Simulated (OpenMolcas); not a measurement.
**Fe²⁺ among point charges: CASSCF levels and susceptibility**

Aim: the splitting of the states of Fe²⁺ in the field of 6 point charges, its lowest levels with spin-orbit coupling and its magnetic susceptibility.

Method: state-averaged CASSCF, spin-orbit coupling by RASSI with atomic mean-field integrals. Code: OpenMolcas 26.06.

1 further run of the same task is left out (set aside as unsound or not needed).

## 1. The system

* Species: Fe²⁺ (iron, Z = 26, 24 electrons)
* Basis: ANO-RCC-VDZP [5s4p2d1f], 34 functions
* Scalar Hamiltonian: DKH2, point nucleus
* Inactive shells: 1s 2s 2p 3s 3p
* Active space: 6 electrons in 5 orbitals (3d)
* Some configurations of this space: 3d⁶
* Orbitals: optimised for each spin and parity, averaged over all roots

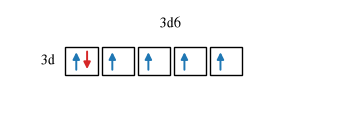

Occupation of the outer shells (arrows by Hund's rule).

The ion sits among 6 point charges of -1.5 e arranged as a trigonal antiprism (D3d), 1.93 Å from the ion, with a polar angle of 53.1° against the regular 54.74°.

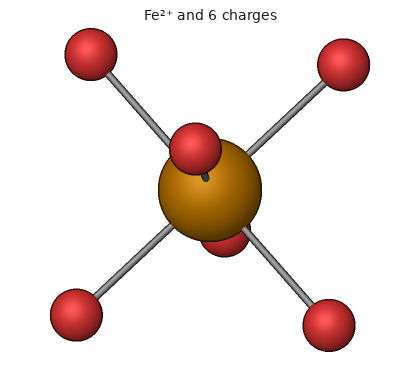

The ion and the point charges (red).

The work runs as a chain of OpenMolcas steps in one folder; each step below is one input file. Labels, J, g values, rates, χT and fits are worked out afterwards by a script from the matrices that RASSI stores. The input lists half of the charges; inversion (Group=XYZ) makes the rest.

## 2. Basis and integrals

File a.inp:

```
&GATEWAY
Coord
1

Fe 0.0 0.0 0.0
Basis=ANO-RCC-VDZP
Group=XYZ
NoMove
AngMom=0.0 0.0 0.0
AMFI
XField
3 Angstrom 0
0.000000 1.543261 1.158985 -1.500000
1.336503 -0.771630 1.158985 -1.500000
1.336503 0.771630 -1.158985 -1.500000
&SEWARD
```

Run with:

```
$ OMP_NUM_THREADS=1 MOLCAS_MEM=1689 MOLCAS_PROJECT=a pymolcas a.inp > a.log
```

What it wrote:

```text
Basis set label: FE.ANO-RCC...5S4P2D1F.

      Electronic valence basis set:
      ------------------
      Associated Effective Charge  26.000000 au
      Associated Actual Charge     26.000000 au
      Nuclear Model: Point charge

      Shell  nPrim  nBasis  Cartesian Spherical Contaminant
         s      21       5        X
         p      15       4        X
         d      10       2                 X
         f       6       1                 X
                  Relativistic Douglas-Kroll-Hess integrals:
                    - DKH order of Hamiltonian: 2
                    - DKH order of Properties : 0
                  Atomic mean-field integrals
```

## 3. Reference wave functions, quintets of even parity, 5 roots

File a.inp:

```
&RASSCF
FileOrb=start.orb
Symmetry=1
Spin=5
nActEl=6 0 0
Inactive=3 6
Ras2=5 0
CIRoot=5 5 1
SDav=5
CIMx=300
Iter=120 100
PrWF=0.3
OrbListing=Nothing
MaxOrb=0
>>> COPY $Project.JobIph JOB001
```

start.orb holds the contracted functions of the basis, ordered by shell, or the orbitals of the step before.

What it wrote:

```text
Wave function specifications:
      -----------------------------

      Number of closed shell electrons          18
      Number of electrons in active shells       6
      Max number of holes in RAS1 space          0
      Max nr of electrons in RAS3 space          0
      Number of inactive orbitals                9
      Number of active orbitals                  5
      Number of secondary orbitals              20
      Spin quantum number                      2.0
      State symmetry                             1
Orbital specifications:
      -----------------------

      Symmetry species                           1   2
                                                ag  au
      Frozen orbitals                            0   0
      Inactive orbitals                          3   6
      Active orbitals                            5   0
      RAS1 orbitals                              0   0
      RAS2 orbitals                              5   0
      RAS3 orbitals                              0   0
      Secondary orbitals                         7  13
      Deleted orbitals                           0   0
      Number of basis functions                 15  19
      Number of CSFs                             5
      Number of root(s) required                 5
      Iter CI   SX   CI       RASSCF       Energy    max ROT     max BLB   max BLB  Level Ln srch  Step   QN
          iter iter root      energy       change     param      element    value   shift minimum  type update
 Nr of preliminary CI iterations:   1
      Total energies have been shifted. Add                -1000.00 au
        1   1    7    0  -275.42070530    0.00E+00   7.28E-02    7  14 1  1.61E-01*  0.43   0.00    SX    NO
        2   1    7    0  -275.45291329   -3.22E-02* -2.70E-02    5  11 2  1.28E-01*  0.59   0.00    SX    NO
        3   1    7    0  -275.45998259   -7.07E-03* -1.36E-02    6  12 2 -3.99E-02*  0.52   0.00    SX    NO
        4   1    7    0  -275.46124430   -1.26E-03* -6.10E-03    5  11 2  2.29E-02*  0.55   0.00    SX    NO
        5   1    7    0  -275.46153192   -2.88E-04* -1.85E-03    6  12 2 -9.59E-03*  0.54   0.71    QN   YES
        6   1    6    0  -275.46160729   -7.54E-05* -2.28E-03    6   9 1  1.39E-03*  0.54   1.11    QN   YES
        7   1    6    0  -275.46161526   -7.97E-06* -3.09E-03    6   9 1  9.34E-04*  0.54   2.36    LS   YES
        8   1    6    0  -275.46161922   -3.96E-06*  2.22E-03    6  12 2  1.25E-03*  0.54   1.01    QN   YES
        9   1    6    0  -275.46162425   -5.04E-06*  1.06E-02    6  10 1  7.79E-04*  0.54   2.50    QN   YES
       10   1    6    0  -275.46163724   -1.30E-05* -1.03E-02    5  11 2 -1.23E-03*  0.54   1.47    QN   YES
       11   1    6    0  -275.46164607   -8.83E-06* -1.71E-02    5  11 2 -1.62E-03*  0.54   2.20    QN   YES
       12   1    6    0  -275.46165827   -1.22E-05* -1.08E-02    5  11 2 -1.35E-03*  0.54   1.65    QN   YES
       13   1    6    0  -275.46166480   -6.53E-06* -5.77E-03    7  14 1  5.87E-04*  0.54   1.54    LS   YES
       14   1    5    0  -275.46166569   -8.90E-07* -2.05E-03    7  14 1  3.02E-04*  0.54   1.01    QN   YES
       15   1    5    0  -275.46166637   -6.80E-07* -1.00E-03    6  13 1 -1.69E-04*  0.54   1.49    LS   YES
       16   1    6    0  -275.46166645   -8.23E-08* -2.02E-04    6  12 2  1.92E-04*  0.54   1.00    QN   YES
       17   1    5    0  -275.46166651   -5.46E-08* -1.36E-04    4  11 1 -4.51E-05   0.54   1.38    QN   YES
       18   1    3    0  -275.46166651   -4.92E-09   2.17E-06    6  13 1  4.52E-06   0.54   1.02    QN   YES
      Convergence after 18 iterations
       19   1    3    0  -275.46166651   -3.84E-11   2.17E-06    6  13 1  2.45E-06   0.54   1.02    QN   YES
      Natural orbitals and occupation numbers for root  1
      sym 1:   2.000000   1.000000   1.000000   1.000000   1.000000
      Natural orbitals and occupation numbers for root  2
      sym 1:   1.000000   2.000000   1.000000   1.000000   1.000000
      Natural orbitals and occupation numbers for root  3
      sym 1:   1.000000   1.000000   2.000000   1.000000   1.000000
::    RASSCF root number  1 Total energy:  -1275.47364980
::    RASSCF root number  2 Total energy:  -1275.47364980
::    RASSCF root number  3 Total energy:  -1275.47043827
::    RASSCF root number  4 Total energy:  -1275.44529736
::    RASSCF root number  5 Total energy:  -1275.44529732
```

## 4. Reference wave functions, triplets of even parity, 45 roots

File a.inp:

```
&RASSCF
FileOrb=start.orb
Symmetry=1
Spin=3
nActEl=6 0 0
Inactive=3 6
Ras2=5 0
CIRoot=45 45 1
SDav=45
CIMx=300
Iter=120 100
PrWF=0.3
OrbListing=Nothing
MaxOrb=0
>>> COPY $Project.JobIph JOB002
```

Run with:

```
$ OMP_NUM_THREADS=1 MOLCAS_MEM=1689 MOLCAS_PROJECT=a pymolcas a.inp > a.log
```

What it wrote:

```text
Wave function specifications:
      -----------------------------

      Number of closed shell electrons          18
      Number of electrons in active shells       6
      Max number of holes in RAS1 space          0
      Max nr of electrons in RAS3 space          0
      Number of inactive orbitals                9
      Number of active orbitals                  5
      Number of secondary orbitals              20
      Spin quantum number                      1.0
      State symmetry                             1
Orbital specifications:
      -----------------------

      Symmetry species                           1   2
                                                ag  au
      Frozen orbitals                            0   0
      Inactive orbitals                          3   6
      Active orbitals                            5   0
      RAS1 orbitals                              0   0
      RAS2 orbitals                              5   0
      RAS3 orbitals                              0   0
      Secondary orbitals                         7  13
      Deleted orbitals                           0   0
      Number of basis functions                 15  19
      Number of CSFs                            45
      Number of root(s) required                45
      Iter CI   SX   CI       RASSCF       Energy    max ROT     max BLB   max BLB  Level Ln srch  Step   QN
          iter iter root      energy       change     param      element    value   shift minimum  type update
 Nr of preliminary CI iterations:   1
      Total energies have been shifted. Add                -1000.00 au
        1   1    8    0  -275.30755007    0.00E+00   9.13E-03    4  11 1 -1.92E-02*  0.54   0.00    SX    NO
        2   1    7    0  -275.30832114   -7.71E-04* -5.74E-03    5  10 2 -1.86E-02*  0.51   0.00    SX    NO
        3   1    8    0  -275.30848481   -1.64E-04*  7.68E-03    6  12 2  3.54E-03*  0.52   0.00    SX    NO
        4   1    8    0  -275.30856854   -8.37E-05* -7.24E-03    5  10 2 -3.71E-03*  0.52   0.00    SX    NO
        5   1    8    0  -275.30864283   -7.43E-05* -6.55E-02    6  10 1  3.49E-03*  0.52   2.50    QN   YES
        6   1    8    0  -275.30925116   -6.08E-04* -3.98E-01*   6  12 2  1.52E-02*  0.51   2.50    QN   YES
        7   1    8    0  -275.30369398    5.56E-03* -1.21E-01*   4  11 2  4.22E-02*  0.31   0.41    LS   YES
        8   1    8    0  -275.30907966   -5.39E-03* -8.04E-02    4  11 2  4.34E-02*  0.38   1.82    LS   YES
        9   1    7    0  -275.31028107   -1.20E-03*  1.51E-02    4  11 2  4.10E-02*  0.42   1.48    QN   YES
       10   1    7    0  -275.31044490   -1.64E-04* -1.59E-03    4  11 2  3.72E-02*  0.43   1.25    QN   YES
        ...
       19   1    5    0  -275.31107741   -1.29E-07*  1.18E-04    5  12 1 -8.47E-05   0.42   1.44    LS   YES
       20   1    5    0  -275.31107742   -1.31E-08*  4.94E-05    6  12 2  1.64E-04*  0.42   1.00    QN   YES
       21   1    5    0  -275.31107744   -1.73E-08*  3.07E-05    6  12 2  5.67E-05   0.42   1.48    QN   YES
       22   1    3    0  -275.31107744   -2.09E-09  -1.17E-06    4  11 2  1.08E-06   0.42   1.00    QN   YES
      Convergence after 22 iterations
       23   1    3    0  -275.31107744   -6.82E-13  -1.17E-06    6  13 1  3.97E-07   0.42   1.00    QN   YES
      Natural orbitals and occupation numbers for root  1
      sym 1:   1.917735   0.593502   1.447606   0.593527   1.447630
      Natural orbitals and occupation numbers for root  2
      sym 1:   1.806098   1.512302   0.524471   1.335289   0.821839
      Natural orbitals and occupation numbers for root  3
      sym 1:   1.804301   0.524763   1.518302   1.330802   0.821832
::    RASSCF root number  1 Total energy:  -1275.38080128
::    RASSCF root number  2 Total energy:  -1275.38008011
::    RASSCF root number  3 Total energy:  -1275.38008009
::    RASSCF root number  4 Total energy:  -1275.37678508
::    RASSCF root number  5 Total energy:  -1275.37678496
::    RASSCF root number  6 Total energy:  -1275.37358986
::    RASSCF root number  7 Total energy:  -1275.36966474
::    RASSCF root number  8 Total energy:  -1275.36966473
::    RASSCF root number  9 Total energy:  -1275.36146716
::    RASSCF root number 10 Total energy:  -1275.36040023
::    RASSCF root number 11 Total energy:  -1275.36040021
::    RASSCF root number 12 Total energy:  -1275.35438661
::    RASSCF root number 13 Total energy:  -1275.35438656
::    RASSCF root number 14 Total energy:  -1275.35132050
::    RASSCF root number 15 Total energy:  -1275.35131394
::    RASSCF root number 16 Total energy:  -1275.35081108
::    RASSCF root number 17 Total energy:  -1275.35081096
::    RASSCF root number 18 Total energy:  -1275.34610385
::    RASSCF root number 19 Total energy:  -1275.34610377
::    RASSCF root number 20 Total energy:  -1275.34116980
::    RASSCF root number 21 Total energy:  -1275.34116979
::    RASSCF root number 22 Total energy:  -1275.33959201
::    RASSCF root number 23 Total energy:  -1275.33918636
::    RASSCF root number 24 Total energy:  -1275.33702146
::    RASSCF root number 25 Total energy:  -1275.33448621
::    RASSCF root number 26 Total energy:  -1275.33448614
::    RASSCF root number 27 Total energy:  -1275.32228308
::    RASSCF root number 28 Total energy:  -1275.31833181
::    RASSCF root number 29 Total energy:  -1275.31833178
::    RASSCF root number 30 Total energy:  -1275.31015826
```

## 5. Reference wave functions, singlets of even parity, 50 roots

File a.inp:

```
&RASSCF
FileOrb=start.orb
Symmetry=1
Spin=1
nActEl=6 0 0
Inactive=3 6
Ras2=5 0
CIRoot=50 50 1
SDav=50
CIMx=300
Iter=120 100
PrWF=0.3
OrbListing=Nothing
MaxOrb=0
>>> COPY $Project.JobIph JOB003
```

Run with:

```
$ OMP_NUM_THREADS=1 MOLCAS_MEM=1689 MOLCAS_PROJECT=a pymolcas a.inp > a.log
```

What it wrote:

```text
Wave function specifications:
      -----------------------------

      Number of closed shell electrons          18
      Number of electrons in active shells       6
      Max number of holes in RAS1 space          0
      Max nr of electrons in RAS3 space          0
      Number of inactive orbitals                9
      Number of active orbitals                  5
      Number of secondary orbitals              20
      Spin quantum number                      0.0
      State symmetry                             1
Orbital specifications:
      -----------------------

      Symmetry species                           1   2
                                                ag  au
      Frozen orbitals                            0   0
      Inactive orbitals                          3   6
      Active orbitals                            5   0
      RAS1 orbitals                              0   0
      RAS2 orbitals                              5   0
      RAS3 orbitals                              0   0
      Secondary orbitals                         7  13
      Deleted orbitals                           0   0
      Number of basis functions                 15  19
      Number of CSFs                            50
      Number of root(s) required                50
      Iter CI   SX   CI       RASSCF       Energy    max ROT     max BLB   max BLB  Level Ln srch  Step   QN
          iter iter root      energy       change     param      element    value   shift minimum  type update
 Nr of preliminary CI iterations:   1
      Total energies have been shifted. Add                -1000.00 au
        1   1    7    0  -275.23676658    0.00E+00  -5.77E-03    8  15 1 -1.03E-02*  0.44   0.00    SX    NO
        2   1    7    0  -275.23695041   -1.84E-04*  1.72E-03    6  12 2 -1.10E-02*  0.43   0.00    SX    NO
        3   1    6    0  -275.23698986   -3.94E-05*  2.59E-03    6  12 2  4.13E-03*  0.43   0.00    SX    NO
        4   1    6    0  -275.23700458   -1.47E-05*  9.59E-04    6  12 2 -3.69E-03*  0.43   0.00    SX    NO
        5   1    6    0  -275.23701118   -6.60E-06*  8.55E-04    6  12 2  1.99E-03*  0.43   0.64    QN   YES
        6   1    5    0  -275.23701568   -4.51E-06* -9.14E-04    6  10 1  3.18E-04*  0.43   1.21    QN   YES
        7   1    6    0  -275.23701694   -1.25E-06* -1.37E-03    6  12 2 -2.84E-04*  0.43   2.50    LS   YES
        8   1    6    0  -275.23701781   -8.73E-07* -9.84E-04    6  12 2 -7.49E-04*  0.42   1.22    QN   YES
        9   1    6    0  -275.23701868   -8.72E-07* -6.71E-04    6  12 2 -3.46E-04*  0.42   1.68    LS   YES
       10   1    5    0  -275.23701886   -1.72E-07* -1.62E-04    8  15 1  7.74E-05   0.42   1.00    QN   YES
       11   1    5    0  -275.23701888   -2.14E-08* -1.15E-05    6  13 1 -1.63E-05   0.42   1.10    QN   YES
       12   1    4    0  -275.23701888   -8.26E-10   4.64E-06    6  13 1 -5.61E-06   0.42   1.34    QN   YES
      Convergence after 12 iterations
       13   1    4    0  -275.23701888   -1.10E-10   4.64E-06    6   9 1 -1.20E-06   0.42   1.34    QN   YES
      Natural orbitals and occupation numbers for root  1
      sym 1:   0.191625   1.836515   1.943726   1.836511   0.191624
      Natural orbitals and occupation numbers for root  2
      sym 1:   0.271520   1.924336   1.157418   1.785204   0.861522
      Natural orbitals and occupation numbers for root  3
      sym 1:   0.275192   1.780653   0.842164   1.924323   1.177668
::    RASSCF root number  1 Total energy:  -1275.33970099
::    RASSCF root number  2 Total energy:  -1275.33579211
::    RASSCF root number  3 Total energy:  -1275.33579185
::    RASSCF root number  4 Total energy:  -1275.33346835
::    RASSCF root number  5 Total energy:  -1275.32600452
::    RASSCF root number  6 Total energy:  -1275.32600411
::    RASSCF root number  7 Total energy:  -1275.32394280
::    RASSCF root number  8 Total energy:  -1275.31655558
::    RASSCF root number  9 Total energy:  -1275.31655544
::    RASSCF root number 10 Total energy:  -1275.31313452
::    RASSCF root number 11 Total energy:  -1275.30844613
::    RASSCF root number 12 Total energy:  -1275.30844586
::    RASSCF root number 13 Total energy:  -1275.30783969
::    RASSCF root number 14 Total energy:  -1275.30437010
::    RASSCF root number 15 Total energy:  -1275.30436990
::    RASSCF root number 16 Total energy:  -1275.30308908
::    RASSCF root number 17 Total energy:  -1275.30276598
::    RASSCF root number 18 Total energy:  -1275.29524884
::    RASSCF root number 19 Total energy:  -1275.29524867
::    RASSCF root number 20 Total energy:  -1275.28684770
::    RASSCF root number 21 Total energy:  -1275.28469043
::    RASSCF root number 22 Total energy:  -1275.28469042
::    RASSCF root number 23 Total energy:  -1275.27656293
::    RASSCF root number 24 Total energy:  -1275.27656274
::    RASSCF root number 25 Total energy:  -1275.27114604
::    RASSCF root number 26 Total energy:  -1275.26668861
::    RASSCF root number 27 Total energy:  -1275.25810161
::    RASSCF root number 28 Total energy:  -1275.25810159
::    RASSCF root number 29 Total energy:  -1275.24513985
::    RASSCF root number 30 Total energy:  -1275.24031481
```

(Part 1 of 2 ends here.)

Run time: the OpenMolcas run behind this took 29 s of wall time on one thread of Intel Xeon Platinum 8488C (Sapphire Rapids). The host was shared with other jobs, which can slow a run.
